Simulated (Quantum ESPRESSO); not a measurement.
**Dielectric function and optical constants of LiBr**

Aim: the dielectric function of LiBr, and the optical constants that follow from it.

Program: Quantum ESPRESSO 7.5. Level of theory: DFT, PBE, plane waves with norm-conserving potentials (PseudoDojo), scalar-relativistic, independent-particle optical response without local fields and without the non-local commutator. Results are calculated unless marked as measured.

### Step 1. The structure

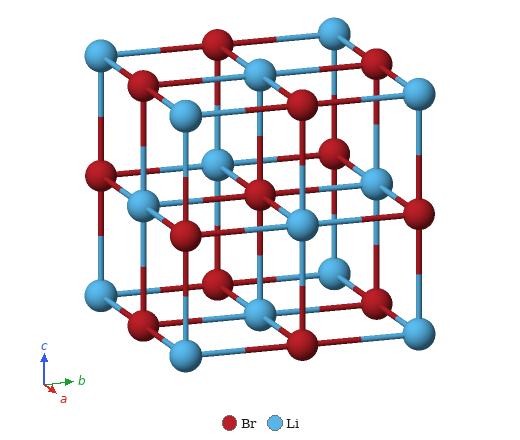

The starting structure, seen slightly off an axis (bromine red, lithium blue). This picture shows the conventional cell, with its axes. Some periodic images of atoms are drawn too.

### Step 2. Ground state

First the ground state: is it a metal or has it a gap?

This step: DFT, PBE, plane waves with norm-conserving potentials (PseudoDojo), scalar-relativistic, ground state (Quantum ESPRESSO 7.5).

The input, scf.in:

```
&control
  calculation = 'scf'
  prefix = 'x'
  outdir = './tmp'
  pseudo_dir = './'
  verbosity = 'high'
/
&system
  ibrav = 0
  nat = 2
  ntyp = 2
  ecutwfc = 90
  occupations = 'smearing'
  smearing = 'fd'
  degauss = 0.003675
  nbnd = 9
/
&electrons
  conv_thr = 1e-09
  electron_maxstep = 100
/
ATOMIC_SPECIES
  Br 1.0 Br.upf
  Li 1.0 Li.upf
CELL_PARAMETERS angstrom
  0.000000000000 2.750650000000 2.750650000000
  2.750650000000 0.000000000000 2.750650000000
  2.750650000000 2.750650000000 0.000000000000
ATOMIC_POSITIONS crystal
  Br 0.500000000000 0.500000000000 0.500000000000
  Li 0.000000000000 0.000000000000 0.000000000000
K_POINTS automatic
  7 7 7 0 0 0
```

Run with:

```console
$ mpirun -n 4 pw.x -nk 4 -in scf.in
```

Output:

```text
for quantum simulation of materials; please cite

     using ibrav=0 with symmetry is DISCOURAGED, use correct ibrav instead

     G-vector sticks info
     --------------------
     sticks:   dense  smooth     PW     G-vecs:    dense   smooth      PW
     Sum        1345    1345    379                32455    32455    5029

     Using Slab Decomposition

     bravais-lattice index     =            0
     lattice parameter (alat)  =       7.3510  a.u.
     unit-cell volume          =     280.8876 (a.u.)^3
     number of atoms/cell      =            2
     number of atomic types    =            2
     number of electrons       =        10.00
     number of Kohn-Sham states=            9
     kinetic-energy cutoff     =      90.0000  Ry
     charge density cutoff     =     360.0000  Ry
     scf convergence threshold =      1.0E-09
     mixing beta               =       0.7000
     number of iterations used =            8  plain     mixing
     Exchange-correlation= PBE
                           (   1   4   3   4   0   0   0)

     celldm(1)=   7.351047  celldm(2)=   0.000000  celldm(3)=   0.000000
     celldm(4)=   0.000000  celldm(5)=   0.000000  celldm(6)=   0.000000

     crystal axes: (cart. coord. in units of alat)
               a(1) = (   0.000000   0.707107   0.707107 )
               a(2) = (   0.707107   0.000000   0.707107 )
               a(3) = (   0.707107   0.707107   0.000000 )

     reciprocal axes: (cart. coord. in units 2 pi/alat)
               b(1) = ( -0.707107  0.707107  0.707107 )
               b(2) = (  0.707107 -0.707107  0.707107 )
               b(3) = (  0.707107  0.707107 -0.707107 )

     ./Br.upf
     Pseudo is Norm-conserving + core correction, Zval =  7.0
     Generated using ONCVPSP code by D. R. Hamann
     Using radial grid of 1098 points,  6 beta functions with:
                l(1) =   0
                l(2) =   0
                l(3) =   1
                l(4) =   1
                l(5) =   2
                l(6) =   2

     ./Li.upf
     Pseudo is Norm-conserving, Zval =  3.0
     Generated using ONCVPSP code by D. R. Hamann
     Using radial grid of 1944 points,  4 beta functions with:
                l(1) =   0
                l(2) =   0
                l(3) =   1
                l(4) =   1

     atomic species   valence    mass     pseudopotential
     Br                7.00     1.00000     Br( 1.00)
     Li                3.00     1.00000     Li( 1.00)

     48 Sym. Ops., with inversion, found

                                    s                        frac. trans.

     [... symmetry matrices left out ...]
   Cartesian axes

     site n.     atom                  positions (alat units)
         1        Br     tau(   1) = (   0.7071068   0.7071068   0.7071068  )
         2        Li     tau(   2) = (   0.0000000   0.0000000   0.0000000  )

   Crystallographic axes

     site n.     atom                  positions (cryst. coord.)
         1        Br     tau(   1) = (  0.5000000  0.5000000  0.5000000  )
         2        Li     tau(   2) = (  0.0000000  0.0000000  0.0000000  )

     number of k points=    20  Fermi-Dirac smearing, width (Ry)=  0.0037
                       cart. coord. in units 2pi/alat
        k(    1) = (   0.0000000   0.0000000   0.0000000), wk =   0.0058309
        k(    2) = (   0.1010153   0.1010153  -0.1010153), wk =   0.0466472
        k(    3) = (   0.2020305   0.2020305  -0.2020305), wk =   0.0466472
        k(    4) = (   0.3030458   0.3030458  -0.3030458), wk =   0.0466472
        k(    5) = (   0.2020305  -0.0000000   0.0000000), wk =   0.0349854
        k(    6) = (   0.3030458   0.1010153  -0.1010153), wk =   0.1399417
        k(    7) = (   0.4040610   0.2020305  -0.2020305), wk =   0.1399417
        k(    8) = (  -0.2020305  -0.4040610   0.4040610), wk =   0.1399417
        k(    9) = (  -0.1010153  -0.3030458   0.3030458), wk =   0.1399417
        k(   10) = (  -0.0000000  -0.2020305   0.2020305), wk =   0.0699708
        k(   11) = (   0.4040610  -0.0000000   0.0000000), wk =   0.0349854
        k(   12) = (   0.5050763   0.1010153  -0.1010153), wk =   0.1399417
        k(   13) = (  -0.1010153  -0.5050763   0.5050763), wk =   0.1399417
        k(   14) = (   0.0000000  -0.4040610   0.4040610), wk =   0.0699708
        k(   15) = (   0.6060915  -0.0000000   0.0000000), wk =   0.0349854
        k(   16) = (  -0.0000000  -0.6060915   0.6060915), wk =   0.0699708
[...]
cryst. coord.
[...]
k(   13) = (  -0.0000000   0.2857143  -0.4285714), wk =   0.1399417
        k(   14) = (   0.0000000   0.2857143  -0.2857143), wk =   0.0699708
        k(   15) = (   0.0000000   0.4285714   0.4285714), wk =   0.0349854
        k(   16) = (   0.0000000   0.4285714  -0.4285714), wk =   0.0699708
        k(   17) = (   0.1428571   0.2857143   0.4285714), wk =   0.1399417
        k(   18) = (   0.1428571   0.2857143  -0.4285714), wk =   0.2798834
        k(   19) = (   0.1428571   0.4285714  -0.4285714), wk =   0.1399417
        k(   20) = (   0.1428571   0.4285714  -0.2857143), wk =   0.1399417

     Dense  grid:    32455 G-vectors     FFT dimensions: (  45,  45,  45)

     Initial potential from superposition of free atoms

     starting charge       9.9954, renormalised to      10.0000
     Starting wfcs are    6 randomized atomic wfcs +    3 random wfcs

     Self-consistent Calculation

     iteration #  1     ecut=    90.00 Ry     beta= 0.70
     Davidson diagonalization with overlap

            55 MiB given to the printing process from OS
            24 MiB allocation reported by mallinfo(arena+hblkhd)
------------------
     ethr =  1.00E-02,  avg # of iterations =  5.1

     Threshold (ethr) on eigenvalues was too large:
     Diagonalizing with lowered threshold

     Davidson diagonalization with overlap

            57 MiB given to the printing process from OS
            27 MiB allocation reported by mallinfo(arena+hblkhd)
------------------
     ethr =  1.23E-04,  avg # of iterations =  3.9

     total energy              =     -46.09970203 Ry
     estimated scf accuracy    <       0.01210737 Ry

     iteration #  2     ecut=    90.00 Ry     beta= 0.70
     Davidson diagonalization with overlap

            67 MiB given to the printing process from OS
            33 MiB allocation reported by mallinfo(arena+hblkhd)
------------------
     ethr =  1.21E-04,  avg # of iterations =  2.0

     total energy              =     -46.10213268 Ry
     estimated scf accuracy    <       0.00104022 Ry

     iteration #  3     ecut=    90.00 Ry     beta= 0.70
     Davidson diagonalization with overlap

            68 MiB given to the printing process from OS
            34 MiB allocation reported by mallinfo(arena+hblkhd)
------------------
     ethr =  1.04E-05,  avg # of iterations =  2.6

     total energy              =     -46.10239365 Ry
     estimated scf accuracy    <       0.00007431 Ry

     iteration #  4     ecut=    90.00 Ry     beta= 0.70
     Davidson diagonalization with overlap

            69 MiB given to the printing process from OS
            35 MiB allocation reported by mallinfo(arena+hblkhd)
------------------
     ethr =  7.43E-07,  avg # of iterations =  3.0

     total energy              =     -46.10240272 Ry
     estimated scf accuracy    <       0.00000154 Ry

     iteration #  5     ecut=    90.00 Ry     beta= 0.70
     Davidson diagonalization with overlap

            70 MiB given to the printing process from OS
            36 MiB allocation reported by mallinfo(arena+hblkhd)
------------------
     ethr =  1.54E-08,  avg # of iterations =  2.0

     total energy              =     -46.10240323 Ry
     estimated scf accuracy    <       0.00000014 Ry

     iteration #  6     ecut=    90.00 Ry     beta= 0.70
     Davidson diagonalization with overlap

            71 MiB given to the printing process from OS
            37 MiB allocation reported by mallinfo(arena+hblkhd)
------------------
     ethr =  1.37E-09,  avg # of iterations =  2.0

     total energy              =     -46.10240326 Ry
     estimated scf accuracy    <          1.8E-09 Ry

     iteration #  7     ecut=    90.00 Ry     beta= 0.70
     Davidson diagonalization with overlap

            72 MiB given to the printing process from OS
            38 MiB allocation reported by mallinfo(arena+hblkhd)
------------------
     ethr =  1.81E-11,  avg # of iterations =  1.8

     End of self-consistent calculation

          k = 0.0000 0.0000 0.0000 (  4015 PWs)   bands (ev):

   -42.3376 -11.4183   2.0148   2.0148   2.0148   6.9526  12.5340  12.5340
    12.5340

     occupation numbers
     1.0000   1.0000   1.0000   1.0000   1.0000   0.0000   0.0000   0.0000
     0.0000

          k = 0.1010 0.1010-0.1010 (  4029 PWs)   bands (ev):

   -42.3375 -11.3369   1.2841   1.9609   1.9609   7.5928  11.6882  12.2068
    12.2068

     occupation numbers
     1.0000   1.0000   1.0000   1.0000   1.0000   0.0000   0.0000   0.0000
     0.0000

          k = 0.2020 0.2020-0.2020 (  4056 PWs)   bands (ev):

   -42.3370 -11.1428   0.0518   1.8482   1.8482   7.9697  10.9381  10.9381
    12.0400

     occupation numbers
     1.0000   1.0000   1.0000   1.0000   1.0000   0.0000   0.0000   0.0000
     0.0000

          k = 0.3030 0.3030-0.3030 (  4062 PWs)   bands (ev):

   -42.3367 -10.9743  -0.7504   1.7653   1.7653   7.6966  10.2208  10.2208
    13.4944

     occupation numbers
     1.0000   1.0000   1.0000   1.0000   1.0000   0.0000   0.0000   0.0000
     0.0000

          k = 0.2020-0.0000 0.0000 (  4039 PWs)   bands (ev):

   -42.3374 -11.3088   1.3425   1.7698   1.7698   7.9665  11.3610  11.5084
    12.6242

     occupation numbers
     1.0000   1.0000   1.0000   1.0000   1.0000   0.0000   0.0000   0.0000
     0.0000

     [... further k points left out ...]

     the Fermi energy is     3.9552 ev

!    total energy              =     -46.10240326 Ry
     estimated scf accuracy    <          1.9E-10 Ry
     smearing contrib. (-TS)   =       0.00000000 Ry
     internal energy E=F+TS    =     -46.10240326 Ry

     The total energy is F=E-TS. E is the sum of the following terms:
     one-electron contribution =      -8.85604522 Ry
     hartree contribution      =       6.53527636 Ry
     xc contribution           =     -13.79969224 Ry
     ewald contribution        =     -29.98194216 Ry

     convergence has been achieved in   7 iterations

     XML data file, charge density, pseudopotentials, collected wavefunctions

                                        0.00s GPU  (     180 calls)

=------------------------------------------------------------------------------=
   JOB DONE.
=------------------------------------------------------------------------------=
```

The job ended after 3.1 s (4 MPI ranks of Arm Neoverse V2, shared host; peak memory 0.07 GiB; 12 s of CPU time).

Numbers from this step:

```
total energy           : -46.10 Ry
gap on the k-mesh      : 4.938 eV
direct gap on the mesh : 4.938 eV
```

There is a gap, 4.94 eV on this mesh (points off the mesh can give less), so no carriers' term is needed.

(Part 1 of 3 ends here.)

[Machine, clock, banner and «Message from routine» lines are left out of the logs.]

[Logs are printed without paths, hosts, clocks, repeated set-up lines and the standing remarks that a program may print on its own settings, such as how far it seeks lower states.]

[Hosts, paths, dates, database ids (printed as entryN), source tags and the programs' standing remarks are cut or masked in the printed files.]
